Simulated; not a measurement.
# ZrO2 (P2_1/c): band gap by G0W0 on r2SCAN

Aim: the quasiparticle gap of ZrO2 (P2_1/c), starting from r2SCAN.

Program: an electronic-structure code. Level of theory: r2SCAN, then G0W0 on it, plane waves, PAW. Results are calculated unless marked as measured.

**What was measured.**

- Gap 4.61 eV: direct optical gap from Tauc plot, main transition; UV-vis diffuse reflectance, Tauc plot; powder (white zirconia pyrolysed in air at 900 C, about 1% tetragonal, some free carbon) (“Dominating role of crystal structure over defect chemistry in black and white zirconia on visible light photocatalytic activity”, 2018, pmc:5882956).

- Gap 4.85 eV: direct optical gap from Tauc plot, main transition; UV-vis diffuse reflectance, Tauc plot; powder (white zirconia pyrolysed in air at 1400 C, pure monoclinic) (“Dominating role of crystal structure over defect chemistry in black and white zirconia on visible light photocatalytic activity”, 2018, pmc:5882956).

This is a report of a sequence of runs, with most program output left out.

In doubt: masses and optical values from hybrid runs of this build are listed as unsure (in some of the runs), which bears on the screening that GW takes from such a start.

## Step 1: Set-up

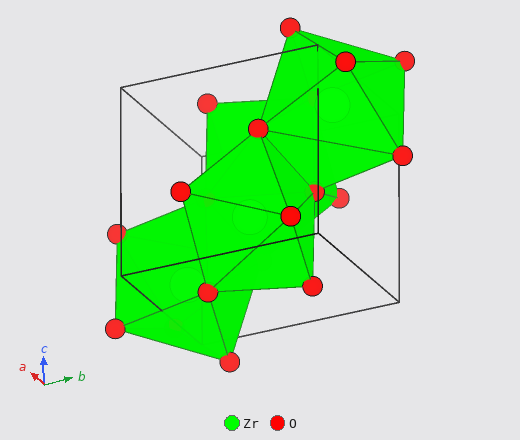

Start, viewed from a free direction; zirconium green, oxygen red. Some periodic images of atoms are drawn too.

Structure file:

```cif
data_structure
_symmetry_space_group_name_H-M 'P2_1/c'
_symmetry_Int_Tables_number 14
_cell_length_a 5.1487
_cell_length_b 5.2023
_cell_length_c 5.3231
_cell_angle_alpha 90.000
_cell_angle_beta 99.164
_cell_angle_gamma 90.000
_cell_volume 140.76
loop_
_atom_site_label
_atom_site_type_symbol
_atom_site_symmetry_multiplicity
_atom_site_Wyckoff_symbol
_atom_site_fract_x
_atom_site_fract_y
_atom_site_fract_z
_atom_site_occupancy
Zr1 Zr 4 e 0.27620 0.03970 0.20900 1
O1 O 4 e 0.44900 0.75590 0.47920 1
O2 O 4 e 0.06940 0.33150 0.34630 1
```

The cell and positions come from the Crystallography Open Database and are kept as given unless a step says otherwise. The default PAW set here is soft_2. Its files were made with PBE.

## Step 2: Bands along the symmetry lines

Levels along a band path and on the mesh show where this functional puts the band edges.

This step: DFT, r2SCAN, plane waves, PAW.

input.yaml

```yaml
crystal:
  lattice:
    - [5.1487, 0.0, 0.0]
    - [0.0, 5.2023, 0.0]
    - [-0.8477618041, 0.0, 5.2551587544]
  atoms:
    - { symbol: Zr, position: [0.2762, 0.0397, 0.209] }
    - { symbol: Zr, position: [0.7238, 0.5397, 0.291] }
    - { symbol: Zr, position: [0.7238, 0.9603, 0.791] }
    - { symbol: Zr, position: [0.2762, 0.4603, 0.709] }
    - { symbol: O, position: [0.449, 0.7559, 0.4792] }
    - { symbol: O, position: [0.551, 0.2559, 0.0208] }
    - { symbol: O, position: [0.551, 0.2441, 0.5208] }
    - { symbol: O, position: [0.449, 0.7441, 0.9792] }
    - { symbol: O, position: [0.0694, 0.3315, 0.3463] }
    - { symbol: O, position: [0.9306, 0.8315, 0.1537] }
    - { symbol: O, position: [0.9306, 0.6685, 0.6537] }
    - { symbol: O, position: [0.0694, 0.1685, 0.8463] }
kpoints:
  mp_grid: { grid: [4, 4, 4] }
  band_path:
    path:
      - [0.0, 0.0, 0.0]
      - [0.0, 0.5, 0.0]
      - [0.0, 0.5, 0.5]
      - [0.0, 0.0, 0.5]
      - [0.0, 0.0, 0.0]
      - [-0.5, 0.0, 0.5]
      - [-0.5, 0.5, 0.5]
      - [0.0, 0.5, 0.0]
      - [-0.5, 0.5, 0.0]
      - [-0.5, 0.0, 0.0]
      - [0.0, 0.0, 0.0]
    npoints: 10
hamiltonian:
  xc: r2scan
scf:
  occupations: { method: fermi_dirac, width: 0.02 }
  n_extra_bands: 8
output:
  eigenvalues: true
  forces: true
  stress: true
  write_density: true
  write_potential: true
  elf: true
  volumetric_format: npy
```

Started as:

```sh
> dft run input.yaml --threads 3 --pin off --max-ram 92160MiB --backend cuda --events-out ev --progress --plain --runs-dir out --devices 1 --max-vram 13GiB
```

It took 15 s on 1 × NVIDIA H100 80GB HBM3 (shared by 6 runs) with 3 threads of AMD EPYC 7R13 (Zen 3), shared host; peak memory 1.2 GiB.

Numbers from this step:

| Item | Value |
| --- | --- |
| pressure | 1.415 GPa |
| filled bands | 48 |
| gap | 4.165 eV |
| valence top at | Γ |
| conduction bottom at | Y_2 |
| least direct gap | 4.235 eV |

Over mesh and path the gap is 4.165 eV, from k = Γ to k = (-0.500, 0.000, 0.000). The least direct gap found is 4.235 eV, at k = (-0.500, 0.000, 0.000).

The electronic bands at the labelled points (eV, zero at the top of the highest nominally filled band):

```tsv
point	band 45	band 46	band 47	band 48	band 49	band 50	band 51	band 52
Γ	-0.61	-0.52	-0.23	0.00	4.53	4.90	5.15	5.44
Z	-0.82	-0.82	-0.44	-0.44	5.02	5.02	5.41	5.41
D	-0.90	-0.90	-0.66	-0.66	4.86	4.86	5.02	5.02
B	-0.78	-0.78	-0.47	-0.47	4.74	4.74	5.06	5.06
Γ	-0.61	-0.52	-0.23	0.00	4.53	4.90	5.15	5.44
A	-0.95	-0.95	-0.48	-0.48	4.35	4.35	5.41	5.41
E	-1.02	-1.02	-0.70	-0.70	4.59	4.59	5.13	5.13
Z	-0.82	-0.82	-0.44	-0.44	5.02	5.02	5.41	5.41
C2	-0.96	-0.96	-0.58	-0.58	4.78	4.78	5.13	5.13
Y2	-0.74	-0.56	-0.42	-0.07	4.17	5.05	5.10	5.28
Γ	-0.61	-0.52	-0.23	0.00	4.53	4.90	5.15	5.44
```

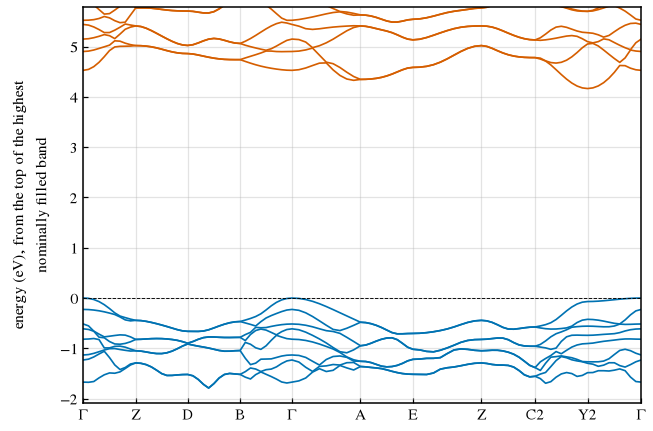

Electronic bands along the path; lines of filled and empty bands in two colours.

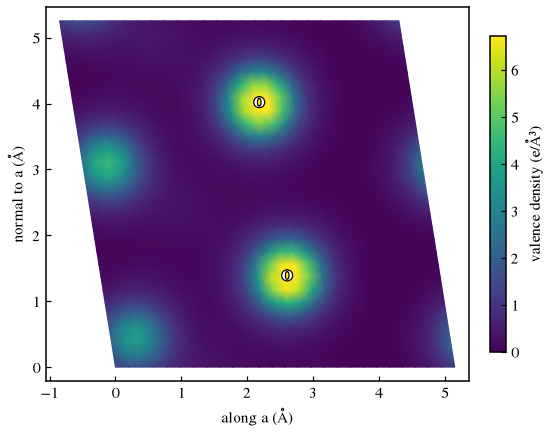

Valence density in the ac plane at fractional y = 0.244, with atoms of O within 0.2 Å of it. It is the smooth field of the valence electrons, not physical close to the nuclei. The map starts off the cell's origin, so that atoms lie inside it.

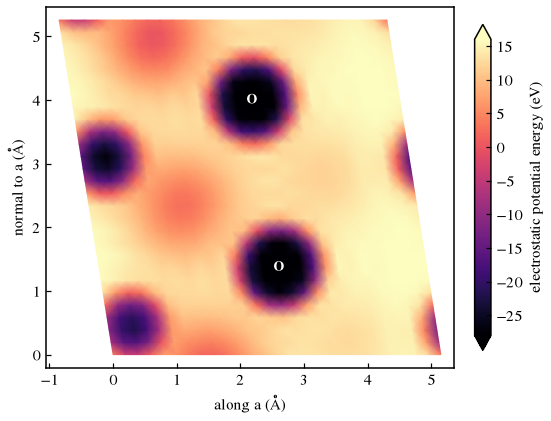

Electrostatic potential energy in the ac plane at fractional y = 0.244, with atoms of O within 0.2 Å of it. With pseudopotentials it is smooth inside the atoms' cores, unlike the true potential. The map starts off the cell's origin, so that atoms lie inside it.

## Step 3: G0W0 on the 4×4×4 mesh

G0W0 replaces the xc potential by a self-energy built once from the orbitals of the start. Levels are corrected in the window of bands that the input names, at points of the mesh.

This step: G0W0 on r2SCAN, plane waves, PAW.

input.yaml, the sections that differ from step 2:

```yaml
kpoints:
  mp_grid: { grid: [4, 4, 4] }
scf:
  occupations: { method: fixed }
gw:
  n_empty_bands: 771
  ecut_chi: 180.0
  qp_bands: [v4, c4]
  qp_kpoints: band_edges
  screening: { model: contour_deformation }
# crystal, hamiltonian: as in step 2
# output: removed
```

The job ended after 2.9 min (1 × NVIDIA H100 80GB HBM3 (shared by 6 runs) with 3 threads; peak memory 5.2 GiB).

This step gave:

| Item | Value |
| --- | --- |
| bands summed | 819 |
| RPA ε∞ on this mesh (eigenvalues) | 4.300, 4.653, 4.675 |
| plane waves in the screening matrix | 771 |
| q-points in the mesh | 64 |
| G0W0 gap over the corrected points | 5.343 eV |
| k of the valence top | 0, 0, 0 |
| k of the conduction bottom | -0.5, 0, 0 |
| starting gap on the mesh | 4.165 eV |
| Z at the valence top | 0.7584 |
| Z at the conduction bottom | 0.8124 |
| least direct G0W0 gap over the corrected points | 5.422 eV |

Over 25 of 30 irreducible mesh points the G0W0 gap is 5.343 eV, from k = Γ to k = (-0.500, 0.000, 0.000). The r2SCAN gap of this run on the mesh is 4.165 eV. The two states that bound the G0W0 gap lie that far apart at the start, so the correction of the gap is 5.343 − 4.165 = +1.178 eV.

Labels follow the order of the start: v1 is the top filled band, c1 the lowest empty one; levels that stay degenerate share a row, the window can cut a multiplet, doubted levels are not marked in this list, bands outside the window were not corrected, and the list may be a part of the corrected levels. Levels before and after the correction, in eV, zero at the valence-band top of each column:

```tsv
	conduction bottom	valence top
Kohn-Sham	4.17	0.00
G0W0	5.34	0.00
```

```tsv
	level	occupation	energy (eV)
Kohn-Sham	Γ v3	2	-0.516
Kohn-Sham	Γ v2	2	-0.226
Kohn-Sham	Γ v1	2	0.000
Kohn-Sham	Γ c1	0	4.527
Kohn-Sham	Γ c2	0	4.902
Kohn-Sham	Γ c3	0	5.149
Kohn-Sham	(-0.5 0 0) v3	2	-0.558
Kohn-Sham	(-0.5 0 0) v2	2	-0.423
Kohn-Sham	(-0.5 0 0) v1	2	-0.069
Kohn-Sham	(-0.5 0 0) c1	0	4.165
Kohn-Sham	(-0.5 0 0) c2	0	5.051
Kohn-Sham	(-0.5 0 0) c3	0	5.097
G0W0	Γ v3	2	-0.548
G0W0	Γ v2	2	-0.239
G0W0	Γ v1	2	0.000
G0W0	Γ c1	0	5.672
G0W0	Γ c2	0	6.165
G0W0	Γ c3	0	6.395
G0W0	(-0.5 0 0) v3	2	-0.614
G0W0	(-0.5 0 0) v2	2	-0.456
G0W0	(-0.5 0 0) v1	2	-0.079
G0W0	(-0.5 0 0) c1	0	5.343
G0W0	(-0.5 0 0) c2	0	6.310
G0W0	(-0.5 0 0) c3	0	6.348
```

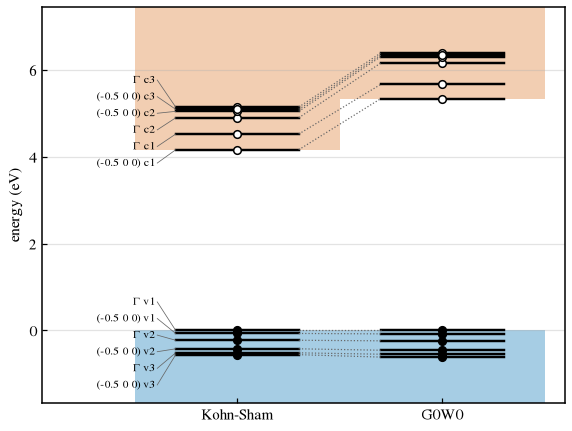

Levels before and after the correction. Shaded: valence and conduction bands. Filled marks are occupied levels, open marks empty ones.

The parts of the quasiparticle energy for the two states that bound the G0W0 gap, in eV on the run's own scale (QP = start + Σx + Σc − Vxc, with Σc at the quasiparticle energy):

```tsv
edge	k	band	start	Σx	Σc	Vxc	Z	QP
valence top	Γ	48	10.196	−25.790	4.309	−21.059	0.758	9.775
conduction bottom	(-0.500, 0.000, 0.000)	49	14.362	−10.928	−4.910	−16.595	0.812	15.118
```

## Step 4: Spin-orbit coupling

This run has two-component orbitals with spin-orbit coupling.

This step: DFT, r2SCAN with spin-orbit coupling, plane waves, PAW.

input.yaml, the sections that differ from step 3:

```yaml
kpoints:
  mp_grid: { grid: [4, 4, 4] }
  band_path:
    path:
      - [0.0, 0.0, 0.0]
      - [0.0, 0.5, 0.0]
      - [0.0, 0.5, 0.5]
      - [0.0, 0.0, 0.5]
      - [-0.5, 0.0, 0.5]
      - [-0.5, 0.5, 0.5]
      - [-0.5, 0.5, 0.0]
      - [-0.5, 0.0, 0.0]
    npoints: 1
scf:
  occupations: { method: fixed }
  n_extra_bands: 16
magnetization:
  noncollinear: true
  spin_orbit: true
output:
  eigenvalues: true
  forces: true
  stress: true
# crystal, hamiltonian: as in step 3
# gw: removed
```

The job ended after 17 s (1 × NVIDIA H100 80GB HBM3 (shared by 6 runs) with 3 threads; peak memory 1.3 GiB; 24 s of CPU time).

This step gave:

* pressure: 1.410 GPa
* gap: 4.166 eV
* valence top at: Γ
* conduction bottom at: Y_2
* least direct gap: 4.235 eV

Over mesh and listed points the gap is 4.166 eV, from k = Γ to k = (-0.500, 0.000, 0.000). The least direct gap found is 4.235 eV, at k = (-0.500, 0.000, 0.000). r2SCAN+SOC against r2SCAN: 4.166 − 4.165 = +0.001 eV, with the same mesh, set of files (read in its fully relativistic form for the spin-orbit run) and cutoff, and both edges at the same k points. The spin-orbit run sees mesh and listed points alone, so its gap is an upper bound: the coupling can move an edge off these points, and the change over the zone, its sign included where it is small, is not known.

## Step 5: Side by side

Each gap is the least one over the points named; times are wall times on shared hosts, not benchmarks. A G0W0 time includes the run's own self-consistent start. Runs with listed points see these and the mesh alone, so an edge that moves elsewhere is missed. Rows marked * are further runs, not shown as steps, whose inputs differ from the G0W0 step on the same start in the columns given; solver thresholds can differ too.

```tsv
level	mesh	files, cutoff	bands summed, screening	points	gap (eV)	valence top	conduction bottom	least direct gap (eV)	time
r2SCAN	4×4×4	soft_2 PAW, 500 eV	-	mesh and path	4.165	Γ	(-0.500, 0.000, 0.000)	4.235	15 s
r2SCAN+SOC	4×4×4	soft_2 PAW, 500 eV	-	mesh and listed points	4.166	Γ	(-0.500, 0.000, 0.000)	4.235	17 s
G0W0@r2SCAN*	4×4×4	soft_2 PAW, 500 eV	174, 54 eV	25 of 30 irreducible mesh points	5.390	Γ	(-0.500, 0.000, 0.000)	5.473	55 s
G0W0@r2SCAN*	4×4×4	soft_2 PAW, 500 eV	406, 108 eV	25 of 30 irreducible mesh points	5.255	Γ	(-0.500, 0.000, 0.000)	5.337	1.8 min
G0W0@r2SCAN	4×4×4	soft_2 PAW, 500 eV	819, 180 eV	25 of 30 irreducible mesh points	5.343	Γ	(-0.500, 0.000, 0.000)	5.422	2.9 min
G0W0@r2SCAN*	2×2×2	soft_2 PAW, 500 eV	406, 108 eV	all 8 irreducible mesh points	5.253	Γ	(-0.500, 0.000, 0.000)	5.336	25 s
G0W0@r2SCAN*	4×4×4	soft_2 PAW, 500 eV	819, 180 eV, plasmon pole	25 of 30 irreducible mesh points	5.286	Γ	(-0.500, 0.000, 0.000)	5.369	6.5 min
```

Computed less measured, in eV, for the reports listed at the start; nothing is added to the computed values:

```tsv
row	computed (eV)	4.61 eV (2018)	4.85 eV (2018)
r2SCAN, gap	4.165	−0.445	−0.685
r2SCAN+SOC, gap	4.166	−0.444	−0.684
G0W0@r2SCAN, gap	5.343	+0.733	+0.493
G0W0@r2SCAN, least direct gap	5.422	+0.812	+0.572
```

## Step 6: What came out

```yaml
r2scan_gap_over_mesh_and_path: 4.165 eV, from k = Γ to k = (-0.500, 0.000, 0.000)
g0w0_r2scan_gap_over_25_of_30_irreducible_mesh_points: 5.343 eV, from k = Γ to k = (-0.500, 0.000, 0.000)
r2scan_soc_gap_over_mesh_and_listed_points: 4.166 eV
gw_settings: 4×4×4 mesh, 771 empty bands, screening to 180 eV
known_limits: finite bands, screening cutoff and k mesh; no spin-orbit coupling in G0W0
```

In words: Over 25 of 30 irreducible mesh points the G0W0 gap is 5.343 eV, from k = Γ to k = (-0.500, 0.000, 0.000). The r2SCAN gap of this run on the mesh is 4.165 eV. The two states that bound the G0W0 gap lie that far apart at the start, so the correction of the gap is 5.343 − 4.165 = +1.178 eV. The valence state moves by 9.775 − 10.196 = −0.421 eV and the conduction state by 15.118 − 14.362 = +0.756 eV, on the run's own scale; with 174 bands the edge states move by +0.086 and +1.310 eV, so the split between the edges depends on the bands and cutoff. Both edges that r2SCAN shows over mesh and path lie at k points where levels were corrected. Levels at other points were not corrected, so a lower G0W0 gap elsewhere in the zone is not ruled out. From 174 bands and 54 eV to 819 bands and 180 eV the gap moves by 5.343 − 5.390 = −0.047 eV (rung by rung 5.390, 5.255, 5.343 eV); bands and screening cutoff rise together, so their parts are not told apart. The gap turns back along the series (5.390, 5.255, 5.343 eV), so no line is drawn and the limit is not known. With the 2×2×2 mesh in place of the 4×4×4 mesh and all else as in the G0W0@r2SCAN row with 406 bands, the gap differs by 5.253 − 5.255 = −0.002 eV, and that of the start by 4.162 − 4.165 = −0.003 eV. With the plasmon pole model in place of the contour deformation model and all else as in the G0W0@r2SCAN row with 819 bands, the gap differs by 5.286 − 5.343 = −0.057 eV. G0W0 on other starts in this series, not shown as steps and not all at these settings: 5.767 eV on HSE06 (4×4×4, soft_2 PAW, 819 bands, 180 eV). r2SCAN+SOC against r2SCAN: 4.166 − 4.165 = +0.001 eV, with the same mesh, set of files (read in its fully relativistic form for the spin-orbit run) and cutoff, and both edges at the same k points. The spin-orbit run sees mesh and listed points alone, so its gap is an upper bound: the coupling can move an edge off these points, and the change over the zone, its sign included where it is small, is not known. What spin-orbit coupling does to the G0W0 levels was not computed, so no sum with the G0W0 gap is formed. Against experiment, G0W0@r2SCAN at 5.343 eV lies +0.733 eV from 4.61 eV (2018) and +0.493 eV from 4.85 eV (2018). The reports themselves run from 4.61 eV to 4.85 eV. The differences hold parts that these runs do not separate: finite bands, cutoffs and mesh, points of the zone that were not corrected, the start of G0W0, spin-orbit coupling missing from it, static nuclei, no electron-hole attraction, and what each experiment reads as the gap. How much each gives is not known from the steps shown. The G0W0 runs are scalar-relativistic. G0W0@r2SCAN runs of this series with other atomic data on the same mesh, not shown as steps, give 5.396 eV (hard PAW, 1050 eV, 1192 bands, screening to 234 eV); where bands and cutoffs differ too, the part of the files is not isolated.

[Paths, hosts, dates, memory and timing lines, banners, echoed tables and standing remarks are left out of the program output.]

[Logs are printed without paths, hosts, clocks, repeated set-up lines and the standing remarks that a program may print on its own settings, such as how far it seeks lower states.]

[Runs of the session that timed out or met a known fault of the program may be left out.]

[Cells called generated may have been cut or substituted from an entry of the Crystallography Open Database or the Materials Project.]

[Hosts, paths, dates, database ids (printed as entryN), source tags and the programs' standing remarks are cut or masked in the printed files.]

[Where an RPA ε∞ is given, it is that of the G0W0 mesh and is not shown converged in it. Names of k-points follow the symmetry that the program found, which can be lower than the space group named. Band edges on a path are those of the sampled points; other points can move an edge, and change direct to indirect where valleys lie close.]

[Hybrid gaps are those of their k-mesh and are not shown converged in it.]
